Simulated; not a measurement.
## Charge state −1 of Pb_Ga in GaN (F-43m)

Wanted: the geometry of Pb_Ga at charge −1 in GaN (F-43m), and the states that it brings. We take a cell of 54 host atoms with 1 Ga taken out and 1 Pb put in.

Calculated with an electronic-structure code; plane-wave PAW DFT, r2SCAN; relaxation and single points of a defect supercell at fixed charge in a uniform background.

## (1) The structure

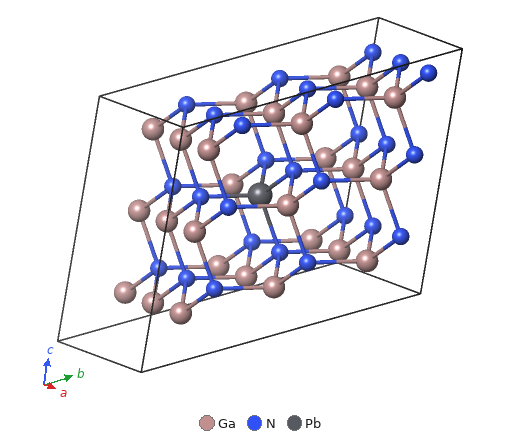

The cell as given, slightly off an axis (gallium pink, nitrogen blue, lead dark grey).

The cell holds 54 atoms: 26 Ga, 27 N and 1 Pb. Its edges and angles: a = 9.542 Å, b = 9.542 Å, c = 9.542 Å, α = 60.0°, β = 60.0°, γ = 60.0°. It derives from GaN (space group F-43m). Nearest the centre at fractional (0.333, 0.667, 0.667): Pb35 at 0.00 Å, N30 at 1.95 Å, N18 at 1.95 Å, N34 at 1.95 Å, N36 at 1.95 Å, Ga33 at 3.18 Å, Ga17 at 3.18 Å, Ga29 at 3.18 Å. The cell carries charge −1.

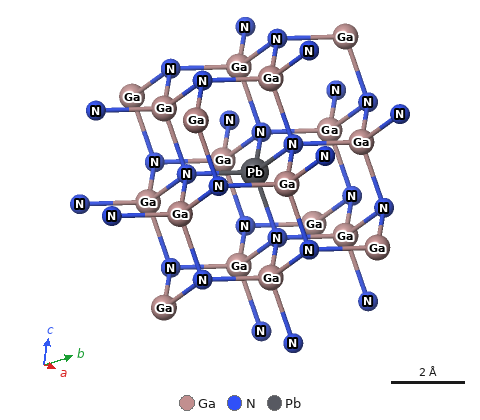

The atoms within 5 Å of the centre.

Structure file:

```xyz
54
Lattice="0.0000 6.7473 6.7473 6.7473 0.0000 6.7473 6.7473 6.7473 0.0000" Properties=species:S:1:pos:R:3 pbc="T T T"
Ga    0.0000    0.0000    0.0000
N     1.1245    1.1245    1.1245
Ga    2.2491    2.2491    0.0000
N     3.3736    3.3736    1.1245
Ga    4.4982    4.4982    0.0000
N     5.6227    5.6227    1.1245
Ga    2.2491    0.0000    2.2491
N     3.3736    1.1245    3.3736
Ga    4.4982    2.2491    2.2491
N     5.6227    3.3736    3.3736
Ga    6.7473    4.4982    2.2491
N     7.8718    5.6227    3.3736
Ga    4.4982    0.0000    4.4982
N     5.6227    1.1245    5.6227
Ga    6.7473    2.2491    4.4982
N     7.8718    3.3736    5.6227
Ga    8.9964    4.4982    4.4982
N    10.1209    5.6227    5.6227
Ga    0.0000    2.2491    2.2491
N     1.1245    3.3736    3.3736
Ga    2.2491    4.4982    2.2491
N     3.3736    5.6227    3.3736
Ga    4.4982    6.7473    2.2491
N     5.6227    7.8718    3.3736
Ga    2.2491    2.2491    4.4982
N     3.3736    3.3736    5.6227
Ga    4.4982    4.4982    4.4982
N     5.6227    5.6227    5.6227
Ga    6.7473    6.7473    4.4982
N     7.8718    7.8718    5.6227
Ga    4.4982    2.2491    6.7473
N     5.6227    3.3736    7.8718
Ga    6.7473    4.4982    6.7473
N     7.8718    5.6227    7.8718
Pb    8.9964    6.7473    6.7473
N    10.1209    7.8718    7.8718
Ga    0.0000    4.4982    4.4982
N     1.1245    5.6227    5.6227
Ga    2.2491    6.7473    4.4982
N     3.3736    7.8718    5.6227
Ga    4.4982    8.9964    4.4982
N     5.6227   10.1209    5.6227
Ga    2.2491    4.4982    6.7473
N     3.3736    5.6227    7.8718
Ga    4.4982    6.7473    6.7473
N     5.6227    7.8718    7.8718
Ga    6.7473    8.9964    6.7473
N     7.8718   10.1209    7.8718
Ga    4.4982    4.4982    8.9964
N     5.6227    5.6227   10.1209
Ga    6.7473    6.7473    8.9964
N     7.8718    7.8718   10.1209
Ga    8.9964    8.9964    8.9964
N    10.1209   10.1209   10.1209
```

Screening for the image-charge correction: ε∞ = 6.00, ε0 = 10.56, computed on the host (DFPT, PBEsol, on the r2SCAN cell), and a cell off the functional's own equilibrium shifts the ionic part.

The cell's shortest repeat is 9.5 Å.

## (2) Relaxation, r2SCAN

Each atom starts 0.05 Å or so off its site in a random direction: a symmetric start keeps its symmetry, and would miss off-centre moves and Jahn–Teller distortions. Forces are taken on a 2×2×2 shifted mesh. The cell holds 1 electron more than the neutral one, with a uniform background that keeps it neutral on the whole.

The input, qm1.relax/input.yaml:

```yaml
crystal:
  lattice:
    - [0.0, 6.74729083, 6.74729083]
    - [6.74729083, 0.0, 6.74729083]
    - [6.74729083, 6.74729083, 0.0]
  atoms:
    - { symbol: Ga, position: [0.0, 0.0, 0.0] }
    - { symbol: "N", position: [0.08333333, 0.08333333, 0.08333333] }
    - { symbol: Ga, position: [0.0, 0.0, 0.33333333] }
    - { symbol: "N", position: [0.08333333, 0.08333333, 0.41666667] }
    - { symbol: Ga, position: [0.0, 0.0, 0.66666667] }
    - { symbol: "N", position: [0.08333333, 0.08333333, 0.75] }
    - { symbol: Ga, position: [0.0, 0.33333333, 0.0] }
    - { symbol: "N", position: [0.08333333, 0.41666667, 0.08333333] }
    - { symbol: Ga, position: [0.0, 0.33333333, 0.33333333] }
    - { symbol: "N", position: [0.08333333, 0.41666667, 0.41666667] }
    - { symbol: Ga, position: [0.0, 0.33333333, 0.66666667] }
    - { symbol: "N", position: [0.08333333, 0.41666667, 0.75] }
    - { symbol: Ga, position: [0.0, 0.66666667, 0.0] }
    - { symbol: "N", position: [0.08333333, 0.75, 0.08333333] }
    - { symbol: Ga, position: [0.0, 0.66666667, 0.33333333] }
    - { symbol: "N", position: [0.08333333, 0.75, 0.41666667] }
    - { symbol: Ga, position: [0.0, 0.66666667, 0.66666667] }
    - { symbol: "N", position: [0.08333333, 0.75, 0.75] }
    - { symbol: Ga, position: [0.33333333, 0.0, 0.0] }
    - { symbol: "N", position: [0.41666667, 0.08333333, 0.08333333] }
    - { symbol: Ga, position: [0.33333333, 0.0, 0.33333333] }
    - { symbol: "N", position: [0.41666667, 0.08333333, 0.41666667] }
    - { symbol: Ga, position: [0.33333333, 0.0, 0.66666667] }
    - { symbol: "N", position: [0.41666667, 0.08333333, 0.75] }
    - { symbol: Ga, position: [0.33333333, 0.33333333, 0.0] }
    - { symbol: "N", position: [0.41666667, 0.41666667, 0.08333333] }
    - { symbol: Ga, position: [0.33333333, 0.33333333, 0.33333333] }
    - { symbol: "N", position: [0.41666667, 0.41666667, 0.41666667] }
    - { symbol: Ga, position: [0.33333333, 0.33333333, 0.66666667] }
    - { symbol: "N", position: [0.41666667, 0.41666667, 0.75] }
    - { symbol: Ga, position: [0.33333333, 0.66666667, 0.0] }
    - { symbol: "N", position: [0.41666667, 0.75, 0.08333333] }
    - { symbol: Ga, position: [0.33333333, 0.66666667, 0.33333333] }
    - { symbol: "N", position: [0.41666667, 0.75, 0.41666667] }
    - { symbol: Pb, position: [0.33333333, 0.66666667, 0.66666667] }
    - { symbol: "N", position: [0.41666667, 0.75, 0.75] }
    - { symbol: Ga, position: [0.66666667, 0.0, 0.0] }
    - { symbol: "N", position: [0.75, 0.08333333, 0.08333333] }
    - { symbol: Ga, position: [0.66666667, 0.0, 0.33333333] }
    - { symbol: "N", position: [0.75, 0.08333333, 0.41666667] }
    - { symbol: Ga, position: [0.66666667, 0.0, 0.66666667] }
    - { symbol: "N", position: [0.75, 0.08333333, 0.75] }
    - { symbol: Ga, position: [0.66666667, 0.33333333, 0.0] }
    - { symbol: "N", position: [0.75, 0.41666667, 0.08333333] }
    - { symbol: Ga, position: [0.66666667, 0.33333333, 0.33333333] }
    - { symbol: "N", position: [0.75, 0.41666667, 0.41666667] }
    - { symbol: Ga, position: [0.66666667, 0.33333333, 0.66666667] }
    - { symbol: "N", position: [0.75, 0.41666667, 0.75] }
    - { symbol: Ga, position: [0.66666667, 0.66666667, 0.0] }
    - { symbol: "N", position: [0.75, 0.75, 0.08333333] }
    - { symbol: Ga, position: [0.66666667, 0.66666667, 0.33333333] }
    - { symbol: "N", position: [0.75, 0.75, 0.41666667] }
    - { symbol: Ga, position: [0.66666667, 0.66666667, 0.66666667] }
    - { symbol: "N", position: [0.75, 0.75, 0.75] }
  host:
    repeats: [3, 3, 3]
    atoms:
      - { symbol: Ga, position: [0.0, 0.0, 0.0] }
      - { symbol: "N", position: [0.25, 0.25, 0.25] }
total_charge: -1
basis:
  ecutwfc: 500
  xc_grid: 2
hamiltonian:
  xc: r2scan
  pseudopotentials: { kind: paw, paw: { folder: soft_1 } }
kpoints:
  mp_grid: { grid: [2, 2, 2], shift: [0.5, 0.5, 0.5] }
scf:
  occupations: { method: fixed }
  max_iter: 100
output:
  forces: true
  charged_corrections:
    epsilon: 6.0
    static_epsilon: 10.56
    defect_position: [0.333333, 0.666667, 0.666667]
relax:
  f_tol: 0.02
  max_steps: 80
  random_displacement: { amplitude: 0.05, seed: 2916 }
checkpoint:
  write: "../qm1.relax.run"
  compress: false
  write_wavefunctions: true
  write_every: 100000
```

Started as:

```bash
> dft run input.yaml --threads 4 --pin off --max-ram 15073MiB --backend cpu --events-out ev --progress --plain --runs-dir out
```

Numbers of over 12 decimals in the logs are rounded to 6 here.

The log of the run:

```text
[... repeated set-up lines and file paths are left out, and long positions are rounded to six places ...]
Engine: dft, aarch64-unknown-linux-gnu
Pseudopotentials: kind: paw
Pseudopotential: Ga, paw, valence charge 13, recommended cutoff 500 eV (meta_gga), soft_1/Ga.paw
Pseudopotential: N, paw, valence charge 5, recommended cutoff 500 eV (meta_gga), soft_1/N.paw
Pseudopotential: Pb, paw, valence charge 14, recommended cutoff 500 eV (meta_gga), soft_1/Pb.paw
Functional definition: r2SCAN
  parameter k0 = 0.174
  parameter k1 = 0.065
  parameter a1 = 4.9479
  exchange = r2scan_x(k0 = k0, k1 = k1, a1 = a1)
  correlation = r2scan_c
Crystal: 54 atoms, lattice volume = 614.353 Å³
Basis set: ecut = 500 eV, 15593 PW (Γ), exchange–correlation on 144×144×144 points (8 copies of the dense FFT grid, shifted against one another)
Bands: 298, of which v1, the nominal top of the filled ones, is band 244 counted from 1 (243 counted from 0)
Symmetry: 1 space group operations
k-points: 4 of 8 (time reversal used)
Non-local potential: Ga, projectors of the file, l = 0: 2, l = 1: 2, l = 2: 3, l = 3: 1
Non-local potential: N, projectors of the file, l = 0: 2, l = 1: 2, l = 2: 1
Non-local potential: Pb, projectors of the file, l = 0: 2, l = 1: 2, l = 2: 2, l = 3: 1
PAW form: soft (Blöchl's): semilocal exchange-correlation on the pseudo side does not see the compensation charge
PAW frozen core: Ga, regenerated for the run's functional (the file was generated under x = pbe(κ = 0.804, μ = 0.219515), c = pbe(β = 0.066725))
PAW frozen core: N, regenerated for the run's functional (the file was generated under x = pbe(κ = 0.804, μ = 0.219515), c = pbe(β = 0.066725))
PAW frozen core: Pb, regenerated for the run's functional (the file was generated under x = pbe(κ = 0.804, μ = 0.219515), c = pbe(β = 0.066725))
PAW one-centre angular grid: Ga, 590 points (default); XC on 160 Gauss nodes
PAW one-centre angular grid: N, 302 points (default); XC on 160 Gauss nodes
PAW one-centre angular grid: Pb, 590 points (default); XC on 160 Gauss nodes
Initial density: superposition of atomic densities (chi_scale 0.1, normalization cell, long waves kept (reshape's long-wave potential 0.19 eV rms))
Initial wavefunctions: pseudopotential atomic-orbital guess
Functional: x = r2scan, c = r2scan; τ floored in thin density (d = 2e-4 eV/Å³)
SCF iter   1: F=—  HF=-120886.385512 eV  |F-HF|=—  |Δ(HF+E_count)|=         —  Δρ=1.12e-1  dr2=7.14e1  dr2_τ=8.27e0  ethr=3.10e-3  ⟨swp⟩=5.0  Hψ=3639  notcnv=0  defer=202
preconditioner: auto → Resta (q_TF=auto, 2.626 Å⁻¹)  ε∞=4.5  [insulator: Δε(μ)=0.587 eV  Ē_g=17.730 eV  n_scr=168 (ndim 8)  ℏωp=33.1 eV  f_vac=0.000  ε∞_Penn≈4.5]
SCF iter   2: F=—  HF=-120871.788946 eV  |F-HF|=—  |Δ(HF+E_count)|=    1.46e1  Δρ=4.96e-2  dr2=9.27e0  dr2_τ=1.08e0  ethr=3.10e-3  ⟨swp⟩=3.2  Hψ=2330  notcnv=0  defer=206
SCF iter   3: F=—  HF=-120872.787110 eV  |F-HF|=—  |Δ(HF+E_count)|=   9.98e-1  Δρ=1.80e-2  dr2=1.42e0  dr2_τ=9.60e-2  ethr=1.90e-3  ⟨swp⟩=3.2  Hψ=1376  notcnv=0  defer=203
SCF iter   4: F=—  HF=-120872.740290 eV  |F-HF|=—  |Δ(HF+E_count)|=   4.68e-2  Δρ=3.01e-3  dr2=5.29e-2  dr2_τ=4.67e-3  ethr=2.91e-4  ⟨swp⟩=4.0  Hψ=2287  notcnv=0  defer=208
SCF iter   5: F=—  HF=-120872.758670 eV  |F-HF|=—  |Δ(HF+E_count)|=   1.84e-2  Δρ=2.35e-3  dr2=1.84e-2  dr2_τ=1.00e-3  ethr=1.08e-5  ⟨swp⟩=3.2  Hψ=1995  notcnv=0  defer=208
SCF iter   6: F=—  HF=-120872.754540 eV  |F-HF|=—  |Δ(HF+E_count)|=   4.13e-3  Δρ=5.44e-4  dr2=1.85e-3  dr2_τ=7.88e-5  ethr=3.77e-6  ⟨swp⟩=2.0  Hψ=1957  notcnv=0  defer=208
SCF iter   7: F=—  HF=-120872.754639 eV  |F-HF|=—  |Δ(HF+E_count)|=   9.90e-5  Δρ=1.37e-4  dr2=9.77e-5  dr2_τ=6.30e-6  ethr=3.80e-7  ⟨swp⟩=2.0  Hψ=2174  notcnv=0  defer=208
SCF iter   8: F=—  HF=-120872.754672 eV  |F-HF|=—  |Δ(HF+E_count)|=   3.35e-5  Δρ=6.20e-5  dr2=2.06e-5  dr2_τ=2.61e-6  ethr=2.00e-8  ⟨swp⟩=3.0  Hψ=2195  notcnv=0  defer=208
SCF iter   9: F=-120872.754678 eV  HF=-120872.754679 eV  |F-HF|=1.69e-6  |Δ(HF+E_count)|=   7.07e-6  Δρ=1.97e-5  dr2=2.84e-6  dr2_τ=2.32e-7  ethr=2.05e-9  ⟨swp⟩=5.5  Hψ=4295  notcnv=0
SCF 1 converged in 9 iterations: F = -120872.754678 eV  dr2 = 2.84e-6
  greatest PAW one-centre occupation: 0.994 electrons in one spin orbital (limit 2), on the Ga atom at site 38 (counted from 0), in its partial waves of l = 2
relax step   1: F+E_penalty+E_count = -120872.75467758 eV  Δ(F+E_penalty+E_count) = +0.000e0 eV  max|allowed force component| = 4.196e0 eV/Å  Δτ_max = 0.0000 Å  (9 SCF iters, dr2 threshold 1.00e-5 eV, accepted)
[... the SCF cycles and remarks between the steps are left out from here to the last step ...]
relax step   2: F+E_penalty+E_count = -120876.29223527 eV  Δ(F+E_penalty+E_count) = -3.538e0 eV  max|allowed force component| = 1.607e0 eV/Å  Δτ_max = 0.1944 Å  (7 SCF iters, dr2 threshold 1.00e-4 eV, accepted)
relax step   3: F+E_penalty+E_count = -120877.19337897 eV  Δ(F+E_penalty+E_count) = -9.011e-1 eV  max|allowed force component| = 4.629e-1 eV/Å  Δτ_max = 0.1067 Å  (6 SCF iters, dr2 threshold 1.00e-4 eV, accepted)
relax step   4: F+E_penalty+E_count = -120877.27194947 eV  Δ(F+E_penalty+E_count) = -7.857e-2 eV  max|allowed force component| = 1.823e-1 eV/Å  Δτ_max = 0.0809 Å  (6 SCF iters, dr2 threshold 1.78e-5 eV, accepted)
relax step   5: F+E_penalty+E_count = -120877.28627338 eV  Δ(F+E_penalty+E_count) = -1.432e-2 eV  max|allowed force component| = 2.520e-2 eV/Å  Δτ_max = 0.0268 Å  (6 SCF iters, dr2 threshold 2.76e-6 eV, accepted)
SCF iter   1: F=—  HF=-120877.285870 eV  |F-HF|=—  |Δ(HF+E_count)|=         —  Δρ=4.97e-4  dr2=9.56e-4  dr2_τ=3.66e-3  ethr=1.59e-6  ⟨swp⟩=5.0  Hψ=2720  notcnv=0  defer=208
SCF iter   2: F=—  HF=-120877.286577 eV  |F-HF|=—  |Δ(HF+E_count)|=   7.07e-4  Δρ=2.53e-4  dr2=1.92e-4  dr2_τ=1.70e-5  ethr=1.96e-7  ⟨swp⟩=2.8  Hψ=2273  notcnv=0  defer=207
SCF iter   3: F=—  HF=-120877.286580 eV  |F-HF|=—  |Δ(HF+E_count)|=   3.20e-6  Δρ=1.10e-4  dr2=4.73e-5  dr2_τ=2.82e-6  ethr=3.94e-8  ⟨swp⟩=2.0  Hψ=1915  notcnv=0  defer=193
SCF iter   4: F=—  HF=-120877.286518 eV  |F-HF|=—  |Δ(HF+E_count)|=   6.17e-5  Δρ=2.42e-5  dr2=2.93e-6  dr2_τ=2.86e-7  ethr=9.69e-9  ⟨swp⟩=2.0  Hψ=1963  notcnv=0  defer=193
SCF iter   5: F=—  HF=-120877.286519 eV  |F-HF|=—  |Δ(HF+E_count)|=   6.75e-7  Δρ=1.03e-5  dr2=6.62e-7  dr2_τ=9.18e-8  ethr=6.01e-10  ⟨swp⟩=2.2  Hψ=1976  notcnv=0  defer=193
SCF iter   6: F=-120877.286519 eV  HF=-120877.286519 eV  |F-HF|=4.55e-8  |Δ(HF+E_count)|=   3.56e-8  Δρ=3.71e-6  dr2=8.18e-8  dr2_τ=1.20e-8  ethr=2.05e-11  ⟨swp⟩=3.2  Hψ=4399  notcnv=0
SCF 6 converged in 6 iterations: F = -120877.286519 eV  dr2 = 8.18e-8
relax step   6: F+E_penalty+E_count = -120877.28651915 eV  Δ(F+E_penalty+E_count) = -2.458e-4 eV  max|allowed force component| = 9.813e-3 eV/Å  Δτ_max = 0.0062 Å  (6 SCF iters, accepted)
NSCF: frozen V_eff on 4 k-points
the band table was solved once a step of the walk had ended and its energy, with any forces and stress, was formed, with the checks that follow a solve (4714 applications of the Hamiltonian). They found nothing against the state; [...]
iter 1 solved again at ethr=1.68e-11 eV; its pass at ethr=3.10e-3 eV (dr2=8.21e-8 eV) is discarded
SCF iter   1: F=—  HF=-120877.286519 eV  |F-HF|=—  |Δ(HF+E_count)|=         —  Δρ=3.71e-6  dr2=8.19e-8  dr2_τ=1.20e-8  ethr=1.68e-11  ⟨swp⟩=1.0  Hψ=3312  notcnv=0
SCF iter   2: F=-120877.286519 eV  HF=-120877.286519 eV  |F-HF|=5.52e-9  |Δ(HF+E_count)|=   5.34e-9  Δρ=1.39e-6  dr2=1.02e-8  dr2_τ=2.27e-9  ethr=1.68e-11  ⟨swp⟩=4.0  Hψ=3371  notcnv=0
SCF 7 converged in 2 iterations: F = -120877.286519 eV  dr2 = 1.02e-8
NSCF: frozen V_eff on 4 k-points
the band table was solved once a step of the walk had ended and its energy, with any forces and stress, was formed, with the checks that follow a solve (3594 applications of the Hamiltonian). They found nothing against the state; [...]
SCF converged after 2 iterations
Free energy (F): -120877.286519 eV
Harris-Foulkes:  -120877.286519 eV  (|F-HF|=5.52e-9)
Internal energy: -120877.286519 eV  (E = F + TS)
E sigma→0 (E₀):  -120877.286519 eV
Fermi energy:    12.500228 eV
--- Per-component energies (eV) ---
  E_band       = -268.372977
  E_kinetic    = 6717.188580
  E_local      = -37645.226847  (includes V_loc(G=0)·N_el)
  E_nonlocal   = -1033.956109
  E_hartree    = 23716.625185
  E_xc         = -3284.870339
  E_vxc        = -3903.798337  (∫ρ·V_xc dr)
  E_paw        = -66227.188745  (= ΣΔE_a)
  E_vpaw       = -12051.460027  (= ΣTr[D̂ρ^β])
  E_aug_tail   = 0.000462  (compensation charges beyond the density's cutoff)
  E_vtau       = 215.628804  (kinetic-family band-sum trace: ∫τ·v_τ [+ j·A + Jᵃ·Aᵃ] dr)
  E_ewald      = -43103.046060
  E_core_change = -16.812647  (= ΣΔE_core)
  E_smearing   = -0.000000  (= −TS)
  E_closure    = 0.000000  (closes the sum)
  E_deformation_potential = -18.398760  (in the stress; not in F)
  Σ components = -120877.286519   (vs F -120877.286519, Δ=0.00e0)
--- Forces (eV/Å), atoms counted from 1 ---
  atom   1  Ga    -0.00016762    -0.00032296    -0.00079614
  atom   2  N     -0.00010574     0.00027072    -0.00024780
  [... 14 atoms left out ...]
  atom  17  Ga    -0.00003779     0.00282594     0.00212073
  atom  18  N     -0.00890894    -0.00152546    -0.00437486
  [... 6 atoms left out ...]
  atom  25  Ga     0.00039201     0.00216201    -0.00009567
  [... 3 atoms left out ...]
  atom  29  Ga     0.00225782    -0.00138619     0.00245893
  atom  30  N     -0.00094088    -0.00976088    -0.00055108
  [... 2 atoms left out ...]
  atom  33  Ga     0.00339964     0.00263661    -0.00096314
  atom  34  N     -0.00411435    -0.00275335    -0.00897076
  atom  35  Pb     0.00067239     0.00063061     0.00094294
  atom  36  N      0.00529175     0.00663596     0.00532451
  [... 10 atoms left out ...]
  atom  47  Ga    -0.00022178     0.00220961     0.00076677
  [... 7 atoms left out ...]
  max |Σ_I F_I| component: 5.34e-3 eV/Å
--- Charged-cell corrections in eV (Makov–Payne, q = -1.000 e, ε = 10.560) ---
  F (periodic)     = -120877.286519  (uncorrected; the corrections below are reported, never added to it)
  E_corr1          = +0.231646  (monopole, q²α_M/2εL)
  F Makov-Payne    = -120877.054873  (F + E_corr1; no measured alignment; for a localised charge, not one spread in a band: unchecked)
  no potential alignment in this run, which stands beside a crystal: run the host's input off dft write-host-input, and read the two finished runs by dft place-levels (neither reads a slab, a wire or a sheet, whose cell leaves a vacuum)
--- Band table (eV) ---
  k-point 0: bands = ["-7.0346", "-6.5836", "-6.4629", "-6.4622", [... 290 left out ...] "19.2463", "19.5219", "19.9254", "19.9256"]
  k-point 1: bands = ["-6.8507", "-6.6959", "-6.5497", "-6.4911", [... 290 left out ...] "18.9816", "19.3148", "19.5626", "19.7365"]
  [... further k-points left out ...]
--- Relaxed structure (6 steps of the walk, 6 accepted, 0 SCFs on fresh bases) ---
  F+E_penalty+E_count = -120877.28651915 eV   max|allowed force component| = 9.813e-3 eV/Å
  atoms:
    - { symbol: Ga, position: [5.896746838566453e-5, -8.422777887923927e-5, -0.000732] }
    - { symbol: N, position: [0.083345, 0.083460, 0.082814] }
    [... 14 atoms left out ...]
    - { symbol: Ga, position: [-0.004695, 0.667575, 0.666930] }
    - { symbol: N, position: [0.041615, 0.764035, 0.763370] }
    [... 6 atoms left out ...]
    - { symbol: Ga, position: [0.333790, 0.329039, 0.002654] }
    [... 3 atoms left out ...]
    - { symbol: Ga, position: [0.333807, 0.329026, 0.666957] }
    - { symbol: N, position: [0.430288, 0.375212, 0.763453] }
    [... 2 atoms left out ...]
    - { symbol: Ga, position: [0.333802, 0.667567, 0.328443] }
    - { symbol: N, position: [0.430221, 0.764025, 0.374785] }
    - { symbol: Pb, position: [0.333179, 0.666825, 0.666344] }
    - { symbol: N, position: [0.430350, 0.764147, 0.763492] }
    [... 10 atoms left out ...]
    - { symbol: Ga, position: [0.669491, 0.329032, 0.666952] }
    [... 7 atoms left out ...]
```

The job ended after 6.2 min (4 threads of Arm Neoverse V1, shared host; peak memory 5.3 GiB).

(Part 1 of 2 ends here.)

[Logs are printed without paths, hosts, clocks, repeated set-up lines and the standing remarks that a program may print on its own settings, such as how far it seeks lower states.]

[Hosts, paths, dates, database ids (printed as entryN), source tags and the programs' standing remarks are cut or masked in the printed files.]

[A defect's name tells the site on which it was built; relaxed atoms can leave that site.]

[For some hosts the program warned that the k-mesh of the response run may be too coarse for force constants and the static dielectric constant; such warnings are not shown here.]
